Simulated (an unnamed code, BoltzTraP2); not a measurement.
# Carriers in MgS

Wanted: the gap, valleys, effective masses and constant-relaxation-time transport of MgS.

Program: the unnamed code. Level of theory: DFT LDA, scalar-relativistic, plane waves, PAW. Results are calculated unless marked as measured.

## Step 1: The structure

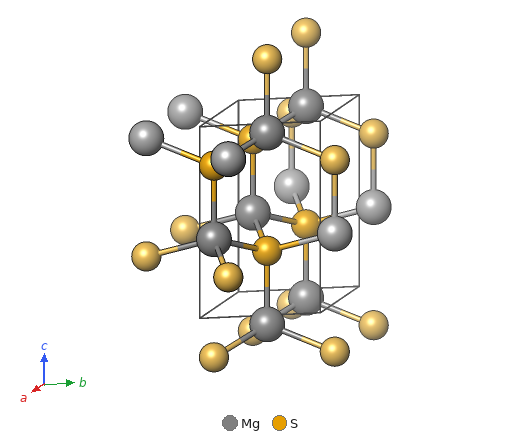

Start, viewed slightly off an axis; magnesium grey, sulfur orange. 2×1×1 cells are drawn. Some periodic images of atoms are drawn too.

As a file:

```cif
data_structure
_symmetry_space_group_name_H-M 'P6_3mc'
_symmetry_Int_Tables_number 186
_cell_length_a 4.0346
_cell_length_b 4.0346
_cell_length_c 6.4323
_cell_angle_alpha 90.000
_cell_angle_beta 90.000
_cell_angle_gamma 120.000
_cell_volume 90.68
loop_
_atom_site_label
_atom_site_type_symbol
_atom_site_symmetry_multiplicity
_atom_site_Wyckoff_symbol
_atom_site_fract_x
_atom_site_fract_y
_atom_site_fract_z
_atom_site_occupancy
Mg1 Mg 2 b 0.66667 0.33333 0.49575 1
S1 S 2 b 0.33333 0.66667 0.37924 1
```

## Step 2: A first look on a coarse mesh

A coarse mesh with broad smearing shows cheaply whether there is a gap and how far the cell is from rest. The later settings follow from it.

input.yaml

```yaml
crystal:
  lattice:
    - [4.034622, 0.0, 0.0]
    - [-2.017311, 3.494085, 0.0]
    - [0.0, 0.0, 6.432294]
  atoms:
    - { symbol: Mg, position: [0.666667, 0.333333, 0.495755] }
    - { symbol: Mg, position: [0.333333, 0.666667, 0.995755] }
    - { symbol: S, position: [0.333333, 0.666667, 0.379244] }
    - { symbol: S, position: [0.666667, 0.333333, 0.879244] }
kpoints:
  mp_grid: { grid: [6, 6, 4] }
hamiltonian:
  xc: lda
scf:
  occupations: { method: gaussian, width: 0.1 }
output:
  forces: true
  stress: true
  eigenvalues: true
```

Command:

```console
$ dft run input.yaml --threads 2 --pin off --max-ram 5120MiB --backend cpu --events-out ev --progress --plain --runs-dir out
```

Numbers of over 12 decimals in the logs are rounded to 6 here.

Log:

```text
Warning: the atoms were moved onto the symmetric positions of the space group found under crystal.symmetry.tolerance 1.0e-5 (fractional; no operation is sought that the atoms, as they stand in a round, miss by more than twice it, and no atom is moved by as much as it), and the run uses the moved positions. Before a round's move an operation carried an atom to 4.03e-6 Å from where it should land, the largest such dist [...]
Engine: dft, aarch64-unknown-linux-gnu
Pseudopotentials: kind: paw
Pseudopotential: Mg, paw, valence charge 10, recommended cutoff 420 eV (normal), Mg.paw
Pseudopotential: S, paw, valence charge 6, recommended cutoff 420 eV (normal), S.paw
Functional definition: SPW92
  exchange = slater_x
  correlation = pw_c
Crystal: 4 atoms, lattice volume = 90.678 Å³
Basis set: ecut = 420 eV, 1785 PW (Γ)
Bands: 20, of which v1, the nominal top of the filled ones, is band 16 counted from 1 (15 counted from 0)
Symmetry: 12 space group operations
Space group: P63mc (ITA 186), of the structure as read, at distance tolerance 4.5e-5 Å
k-points: 21 of 144 (time reversal used)
Non-local potential: Mg, projectors of the file, l = 0: 3, l = 1: 2, l = 2: 1
Non-local potential: S, projectors of the file, l = 0: 2, l = 1: 2, l = 2: 2
PAW form: soft (Blöchl's): semilocal exchange-correlation on the pseudo side does not see the compensation charge
PAW frozen core: Mg, regenerated for the run's functional, and the local potential with it (the file was generated under x = pbe(κ = 0.804, μ = 0.219515), c = pbe(β = 0.066725))
PAW frozen core: S, regenerated for the run's functional, and the local potential with it (the file was generated under x = pbe(κ = 0.804, μ = 0.219515), c = pbe(β = 0.066725))
PAW one-centre angular grid: Mg, 110 points (default); XC on 64 Gauss nodes
PAW one-centre angular grid: S, 110 points (default); XC on 64 Gauss nodes
Initial density: superposition of atomic densities (neutral atoms: chi_scale 0, normalization atom), corrected by the library's trained network
Initial wavefunctions: pseudopotential atomic-orbital guess
Functional: x = slater, c = lda
SCF iter   1: F=—  HF=-5548.038772 eV  |F-HF|=—  |Δ(HF+E_count)|=         —  Δρ=5.93e-3  dr2=2.43e-2  ethr=1.77e-3  ⟨swp⟩=5.4  Hψ=2045  notcnv=0
preconditioner: auto → Resta (q_TF=auto, 2.294 Å⁻¹)  ε∞=3.6  [insulator: Δε(μ)=3.094 eV  Ē_g=9.592 eV  σ=0.100 eV  W_gap=1.00  n_scr=22 (ndim 8)  ℏωp=15.6 eV  f_vac=0.036  D(μ)=0.00/eV (n_scr^D=0)  ε∞_Penn≈3.6]
SCF iter   2: F=—  HF=-5548.024863 eV  |F-HF|=—  |Δ(HF+E_count)|=   1.39e-2  Δρ=2.90e-3  dr2=6.84e-3  ethr=7.61e-5  ⟨swp⟩=2.3  Hψ=875  notcnv=0
SCF iter   3: F=—  HF=-5548.022340 eV  |F-HF|=—  |Δ(HF+E_count)|=   2.52e-3  Δρ=5.60e-4  dr2=2.12e-4  ethr=2.14e-5  ⟨swp⟩=3.0  Hψ=781  notcnv=0
SCF iter   4: F=—  HF=-5548.022317 eV  |F-HF|=—  |Δ(HF+E_count)|=   2.33e-5  Δρ=1.16e-4  dr2=2.46e-5  ethr=6.63e-7  ⟨swp⟩=2.0  Hψ=577  notcnv=0
SCF iter   5: F=—  HF=-5548.022314 eV  |F-HF|=—  |Δ(HF+E_count)|=   3.46e-6  Δρ=3.11e-5  dr2=8.06e-7  ethr=7.70e-8  ⟨swp⟩=2.0  Hψ=563  notcnv=0
SCF iter   6: F=-5548.022314 eV  HF=-5548.022314 eV  |F-HF|=4.38e-8  |Δ(HF+E_count)|=   6.71e-7  Δρ=9.84e-6  dr2=8.50e-8  ethr=3.13e-10  ⟨swp⟩=6.3  Hψ=2045  notcnv=0
SCF 1 converged in 6 iterations: F = -5548.022314 eV  dr2 = 8.50e-8
  greatest PAW one-centre occupation: 1.000 electrons in one spin orbital (limit 2), on the Mg atom at site 1 (counted from 0), in its partial waves of l = 1
SCF converged after 6 iterations
Free energy (F): -5548.022314 eV
Harris-Foulkes:  -5548.022314 eV  (|F-HF|=4.38e-8)
Internal energy: -5548.022314 eV  (E = F + TS)
E sigma→0 (E₀):  -5548.022314 eV
Fermi energy:    4.630505 eV
--- Per-component energies (eV) ---
  E_band       = -743.995716
  E_kinetic    = 368.775184
  E_local      = -3773.452864  (includes V_loc(G=0)·N_el)
  E_nonlocal   = 250.884236
  E_hartree    = 1365.109701
  E_xc         = -251.485373
  E_vxc        = -252.147069  (∫ρ·V_xc dr)
  E_paw        = -1680.222053  (= ΣΔE_a)
  E_vpaw       = -68.272076  (= ΣTr[D̂ρ^β])
  E_aug_tail   = 0.000002  (compensation charges beyond the density's cutoff)
  E_ewald      = -1828.238501
  E_core_change = 0.607354  (= ΣΔE_core)
  E_smearing   = -0.000000  (= −TS)
  E_closure    = 0.000000  (closes the sum)
  Σ components = -5548.022314   (vs F -5548.022314, Δ=0.00e0)
--- Forces (eV/Å), atoms counted from 1 ---
  atom   1  Mg     0.00000000     0.00000000     0.05161886
  atom   2  Mg    -0.00000000    -0.00000000     0.05161886
  atom   3  S     -0.00000000    -0.00000000    -0.05160569
  atom   4  S      0.00000000     0.00000000    -0.05160569
  max |Σ_I F_I| component: 2.63e-5 eV/Å
--- Stress (GPa, compression-positive) ---
       -2.010560       0.000000       0.000000
        0.000000      -2.010560       0.000000
        0.000000       0.000000      -2.209669
  P = ⅓ Tr σ = -2.0769 GPa (-20.769 kbar)
--- Band table (eV; the first three rows and the last of 21) ---
  k-point 0: bands = [... 12 lower, 2.4677, 2.8933, 2.8933, 3.0557, 6.2053, 7.4762, 10.3181, 10.3181]
  k-point 1: bands = [... 12 lower, 2.5265, 2.5265, 2.8273, 2.8273, 6.9153, 7.6211, 10.2830, 10.2830]
  k-point 2: bands = [... 12 lower, 2.6732, 2.6732, 2.6732, 2.6732, 7.7055, 7.7055, 10.4345, 10.4345]
  k-point 20: bands = [... 12 lower, 1.0043, 1.0043, 2.5208, 2.5208, 8.6147, 8.6147, 9.2195, 9.2195]
```

The job ended after 1.6 s (2 threads of Arm Neoverse V1, shared host; peak memory 0.33 GiB).

This step gave:

```
free energy                         : -5548.0223 eV
pressure                            : -2.077 GPa
energy per atom                     : -1387.0056 eV
volume per atom                     : 22.67 Å³
VBM k                               : 0, 0, 0
CBM k                               : 0, 0, 0
gap on the ground-state mesh        : 3.150 eV
direct gap on the ground-state mesh : 3.150 eV
```

Force by atom:

```
atom  x (eV/Å)  y (eV/Å)  z (eV/Å)    size
 Mg1    0.0000    0.0000    0.0516  0.0516
 Mg2    0.0000    0.0000    0.0516  0.0516
  S3    0.0000    0.0000   -0.0516  0.0516
  S4    0.0000    0.0000   -0.0516  0.0516
```

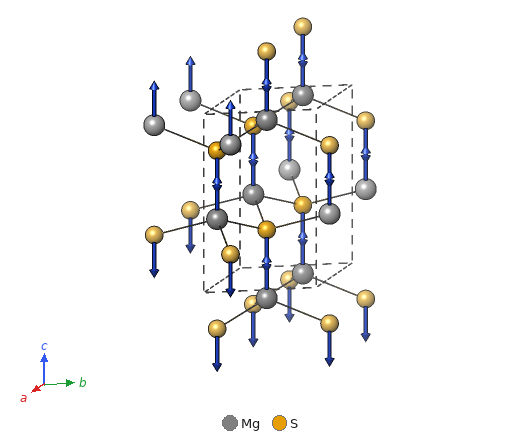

Force as arrows, the longest 0.0516 eV/Å. 2×1×1 cells are drawn. Some periodic images of atoms are drawn too.

The cell starts stretched (-2.1 GPa), and the mesh shows a gap of 3.15 eV.

## Step 3: Relaxing the structure

Gaps and masses hang on the geometry, which is therefore relaxed at this level first.

Edit input.yaml of step 2 so:

```diff
@@ -15,3 +15,3 @@
 scf:
-  occupations: { method: gaussian, width: 0.1 }
+  occupations: { method: gaussian, width: 0.02 }
 output:
@@ -20 +20,6 @@
   eigenvalues: true
+relax:
+  adjacent_minimum: "off"
+  f_tol: 0.005
+  max_steps: 80
+  cell: { stress_tol: 0.05 }
```

Log:

```text
[...]
Crystal: 4 atoms, lattice volume = 90.678 Å³
Basis set: ecut = 420 eV, 1785 PW (Γ)
Bands: 20, of which v1, the nominal top of the filled ones, is band 16 counted from 1 (15 counted from 0)
Symmetry: 12 space group operations
[...]
k-points: 21 of 144 (time reversal used)
[...]
SCF iter   1: F=—  HF=-5548.038769 eV  |F-HF|=—  |Δ(HF+E_count)|=         —  Δρ=5.93e-3  dr2=2.43e-2  ethr=1.77e-3  ⟨swp⟩=6.1  Hψ=2208  notcnv=0
[...]
SCF iter   6: F=-5548.022314 eV  HF=-5548.022314 eV  |F-HF|=4.85e-8  |Δ(HF+E_count)|=   6.90e-7  Δρ=9.98e-6  dr2=9.42e-8  ethr=3.13e-10  ⟨swp⟩=6.0  Hψ=1996  notcnv=0
SCF 1 converged in 6 iterations: F = -5548.022314 eV  dr2 = 9.42e-8
[...]
relax step   1: F+E_penalty+E_count = -5548.02231421 eV  Δ(F+E_penalty+E_count) = +0.000e0 eV  max|allowed force component| = 5.161e-2 eV/Å  Δτ_max = 0.0000 Å  P = -2.077 GPa  Ω = 90.678 Å³  (6 SCF iters, dr2 threshold 1.00e-7 eV, accepted)
Crystal: 4 atoms, lattice volume = 88.368 Å³
Basis set: ecut = 420 eV, 1749 PW (Γ)
[...]
iter 1 solved again at ethr=5.14e-6 eV; its pass at ethr=3.10e-3 eV (dr2=1.65e-3 eV) is discarded
[...]
SCF iter   5: F=-5548.042514 eV  HF=-5548.042514 eV  |F-HF|=1.42e-8  |Δ(HF+E_count)|=   4.75e-7  Δρ=3.53e-6  dr2=1.56e-8  ethr=1.25e-9  ⟨swp⟩=5.0  Hψ=1719  notcnv=0
SCF 2 converged in 5 iterations: F = -5548.042514 eV  dr2 = 1.56e-8
relax step   2: F+E_penalty+E_count = -5548.04251394 eV  Δ(F+E_penalty+E_count) = -2.020e-2 eV  max|allowed force component| = 2.467e-2 eV/Å  Δτ_max = 0.0019 Å  P = -0.634 GPa  Ω = 88.368 Å³  energy of the carried Pulay correction = +9.959e-5 eV  (5 SCF iters, dr2 threshold 4.00e-7 eV, accepted)
Crystal: 4 atoms, lattice volume = 87.390 Å³
Basis set: ecut = 420 eV, 1725 PW (Γ)
[...]
SCF iter   4: F=-5548.044491 eV  HF=-5548.044491 eV  |F-HF|=7.96e-8  |Δ(HF+E_count)|=   4.17e-7  Δρ=1.24e-5  dr2=1.42e-7  ethr=1.25e-9  ⟨swp⟩=3.2  Hψ=1747  notcnv=0
SCF 3 converged in 4 iterations: F = -5548.044491 eV  dr2 = 1.42e-7
relax step   3: F+E_penalty+E_count = -5548.04449093 eV  Δ(F+E_penalty+E_count) = -1.977e-3 eV  max|allowed force component| = 3.841e-3 eV/Å  Δτ_max = 0.0019 Å  P = +0.041 GPa  Ω = 87.390 Å³  energy of the carried Pulay correction = +1.425e-4 eV  (4 SCF iters, dr2 threshold 4.00e-7 eV, accepted)
[...]
relax step   4: F+E_penalty+E_count = -5548.04451235 eV  Δ(F+E_penalty+E_count) = -2.142e-5 eV  max|allowed force component| = 2.412e-3 eV/Å  Δτ_max = 0.0015 Å  P = +0.000 GPa  Ω = 87.455 Å³  energy of the carried Pulay correction = +1.397e-4 eV  (4 SCF iters, dr2 threshold 7.89e-9 eV, accepted)
[...]
SCF iter   1: F=—  HF=-5548.044385 eV  |F-HF|=—  |Δ(HF+E_count)|=         —  Δρ=1.55e-5  dr2=2.73e-8  ethr=3.21e-7  ⟨swp⟩=3.0  Hψ=3167  notcnv=0
eigensolver tolerance schedule: the retry pair's looser diagonalisation over-reported the residual by 3755.02 of it (diagonalisation noise at 0.64 of the residual, at the tolerance the schedule requests for it); recorded, not acted on — ethr = c·dr2/N_el stays at c = 1.0e-1
SCF iter   2: F=—  HF=-5548.044385 eV  |F-HF|=—  |Δ(HF+E_count)|=   2.59e-7  Δρ=8.11e-6  dr2=8.02e-9  ethr=8.55e-11  ⟨swp⟩=3.1  Hψ=830  notcnv=0
[...]
SCF iter   5: F=-5548.044385 eV  HF=-5548.044385 eV  |F-HF|=1.82e-12  |Δ(HF+E_count)|=  8.19e-12  Δρ=7.62e-8  dr2=3.93e-12  ethr=1.00e-12  ⟨swp⟩=4.2  Hψ=1349  notcnv=0
SCF 5 converged in 5 iterations: F = -5548.044385 eV  dr2 = 3.93e-12
relax step   5: F+E_penalty+E_count = -5548.04438531 eV  Δ(F+E_penalty+E_count) = +1.270e-4 eV  max|allowed force component| = 2.399e-3 eV/Å  Δτ_max = 0.0000 Å  P = -0.000 GPa  Ω = 87.455 Å³  stress off target by 1.85e-2 GPa  SCF on the basis re-selected at this cell (its energy is not comparable with the rows above)  (5 SCF iters)
basis re-selected at this cell: Δ(F+E_penalty+E_count) = +1.270e-4 eV, ΔP = -0.001 GPa vs the last step (what re-selecting the basis moved, of the pressure what is left beyond the Pulay correction that the steps carried, after the strain that the cell walked since its last selection, with what the two solves' SCF thresholds leave and, on support functions, any second-order correction that the steps lacked; it is no m [...]
SCF converged after 5 iterations
Free energy (F): -5548.044385 eV
[...]
Internal energy: -5548.044385 eV  (E = F + TS)
E sigma→0 (E₀):  -5548.044385 eV
Fermi energy:    5.023288 eV
[...]
--- Forces (eV/Å), atoms counted from 1 ---
  atom   1  Mg     0.00000000     0.00000000    -0.00239925
  atom   2  Mg     0.00000000    -0.00000000    -0.00239925
  atom   3  S      0.00000000    -0.00000000     0.00239870
  atom   4  S      0.00000000     0.00000000     0.00239870
  max |Σ_I F_I| component: 1.10e-6 eV/Å
--- Stress (GPa, compression-positive) ---
       -0.009458       0.000000       0.000000
       -0.000000      -0.009458       0.000000
        0.000000       0.000000       0.018498
  P = ⅓ Tr σ = -0.0001 GPa (-0.001 kbar)
--- Band table (eV; the first three rows and the last of 21) ---
  k-point 0: bands = [... 12 lower, 2.7663, 3.2069, 3.2069, 3.3502, 6.6964, 7.9112, 10.7040, 10.7040]
  k-point 1: bands = [... 12 lower, 2.8271, 2.8271, 3.1384, 3.1384, 7.4093, 8.0648, 10.6610, 10.6610]
  k-point 2: bands = [... 12 lower, 2.9789, 2.9789, 2.9789, 2.9789, 8.1824, 8.1824, 10.8494, 10.8494]
  k-point 20: bands = [... 12 lower, 1.2210, 1.2210, 2.8053, 2.8053, 8.9966, 8.9966, 9.5632, 9.5632]
--- Relaxed structure (4 steps of the walk, 4 accepted, 1 SCFs on fresh bases) ---
  F+E_penalty+E_count = -5548.04438531 eV   max|allowed force component| = 2.399e-3 eV/Å   (the final SCF, on the basis selected at the relaxed cell)
  cell:  # Å, volume = 87.4546 Å³
    - [3.985227, 0.0, 0.0]
    - [-1.992614, 3.451308, 0.0]
    - [0.0, 0.0, 6.358370]
  atoms:
    - { symbol: Mg, position: [0.666667, 0.333333, 0.496586] }
    - { symbol: Mg, position: [0.333333, 0.666667, 0.996586] }
    - { symbol: S, position: [0.333333, 0.666667, 0.378413] }
    - { symbol: S, position: [0.666667, 0.333333, 0.878413] }
```

Run time: 8.7 s. Hardware: 2 threads; peak memory 0.35 GiB; 17 s of CPU time.

Relaxation path:

```
step  energy less that of the first step (eV)  largest force component (eV/Å)  pressure (GPa)  volume (Å³)
   1                                   0.0000                          0.0516           -2.08        90.68
   2                                  -0.0202                          0.0247           -0.63        88.37
   3                                  -0.0222                          0.0038            0.04        87.39
   4                                  -0.0222                          0.0024            0.00        87.45
  5*                                  -0.0221                          0.0024            0.00        87.45
```

Relaxation steps marked * repeat the geometry before them on a plane-wave basis chosen anew for their cell, so energy and pressure can jump there.

The run keeps the 12 symmetry operations that it works with, so distortions that break them were not tested.

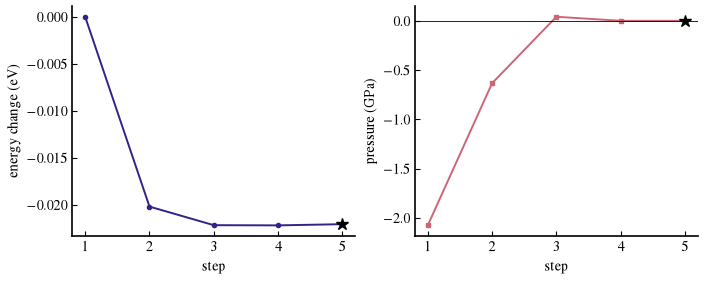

Energy and pressure along the relaxation. Stars mark steps on a basis chosen anew.

```
conventional cell, symmetrised  before  after  change
                         a (Å)   4.035  3.985  -1.2 %
                         b (Å)   4.035  3.985  -1.2 %
                         c (Å)   6.432  6.358  -1.1 %
              volume (Å³/atom)   22.67  21.86  -3.6 %
```

The relaxed structure:

```cif
data_structure
_symmetry_space_group_name_H-M 'P 1'
_symmetry_Int_Tables_number 1
_cell_length_a 3.9852
_cell_length_b 3.9852
_cell_length_c 6.3584
_cell_angle_alpha 90.000
_cell_angle_beta 90.000
_cell_angle_gamma 120.000
_cell_volume 87.45
loop_
_atom_site_label
_atom_site_type_symbol
_atom_site_fract_x
_atom_site_fract_y
_atom_site_fract_z
_atom_site_occupancy
Mg1 Mg 0.66667 0.33333 0.49659 1
Mg2 Mg 0.33333 0.66667 0.99659 1
S3 S 0.33333 0.66667 0.37841 1
S4 S 0.66667 0.33333 0.87841 1
```

This step gave:

| Quantity | Value |
| --- | --- |
| free energy | -5548.0444 eV |
| pressure | -1.39e-4 GPa |
| energy per atom | -1387.0111 eV |
| volume per atom | 21.86 Å³ |
| gap on the ground-state mesh | 3.346 eV |
| direct gap on the ground-state mesh | 3.346 eV |

The relaxation ends with a largest force component of 0.0024 eV/Å and a pressure of 0.00 GPa.

## Step 4: Tight relaxation

The runs that follow take small differences, which need a base closer to rest than an ordinary relaxation gives.

input.yaml

```yaml
crystal:
  lattice:
    - [3.9852273247, 0.0, 0.0]
    - [-1.9926136624, 3.451308103, 0.0]
    - [0.0, 0.0, 6.3583701837]
  atoms:
    - { symbol: Mg, position: [0.6666666667, 0.3333333333, 0.4965855029] }
    - { symbol: Mg, position: [0.3333333333, 0.6666666667, 0.9965855029] }
    - { symbol: S, position: [0.3333333333, 0.6666666667, 0.3784134971] }
    - { symbol: S, position: [0.6666666667, 0.3333333333, 0.8784134971] }
kpoints:
  mp_grid: { grid: [6, 6, 4] }
hamiltonian:
  xc: lda
scf:
  occupations: { method: fixed }
output:
  forces: true
  stress: true
  eigenvalues: true
relax:
  adjacent_minimum: "off"
  f_tol: 0.001
  max_steps: 60
  cell: { stress_tol: 0.01 }
```

Log:

```text
[...]
Crystal: 4 atoms, lattice volume = 87.455 Å³
Basis set: ecut = 420 eV, 1725 PW (Γ)
Bands: 20, of which v1, the nominal top of the filled ones, is band 16 counted from 1 (15 counted from 0)
Symmetry: 12 space group operations
[...]
k-points: 21 of 144 (time reversal used)
[...]
--- Relaxed structure (3 steps of the walk, 3 accepted, 1 SCFs on fresh bases) ---
[...]
cell:  # Å, volume = 87.4551 Å³
    - [3.984943, 2.886540629890149e-11, 0]
    - [-1.992471, 3.451062, 0]
    - [0, 0, 6.359317]
  atoms:
    - { symbol: Mg, position: [0.666667, 0.333333, 0.496578] }
    - { symbol: Mg, position: [0.333333, 0.666667, 0.996578] }
    - { symbol: S, position: [0.333333, 0.666667, 0.378421] }
    - { symbol: S, position: [0.666667, 0.333333, 0.878421] }
[key lines of the parts left out:]
SCF converged after 5 iterations
Free energy (F): -5548.044387 eV
Fermi energy:    3.349879 eV
P = ⅓ Tr σ = -0.0002 GPa (-0.002 kbar)
```

It took 6.9 s on 2 threads; peak memory 0.35 GiB.

Little changed from the start: no atom moved by 0.005 Å and no cell edge by 0.1 %.

Numbers from this step:

| Item | Value |
| --- | --- |
| pressure | -2.25e-4 GPa |

(Continued in part 2 of 4.)

[Launcher and loader lines and one remark on files are left out of these logs.]

[Logs are printed without paths, hosts, clocks, repeated set-up lines and the standing remarks that a program may print on its own settings, such as how far it seeks lower states.]

[Hosts, paths, dates, database ids (printed as entryN), source tags and the programs' standing remarks are cut or masked in the printed files.]
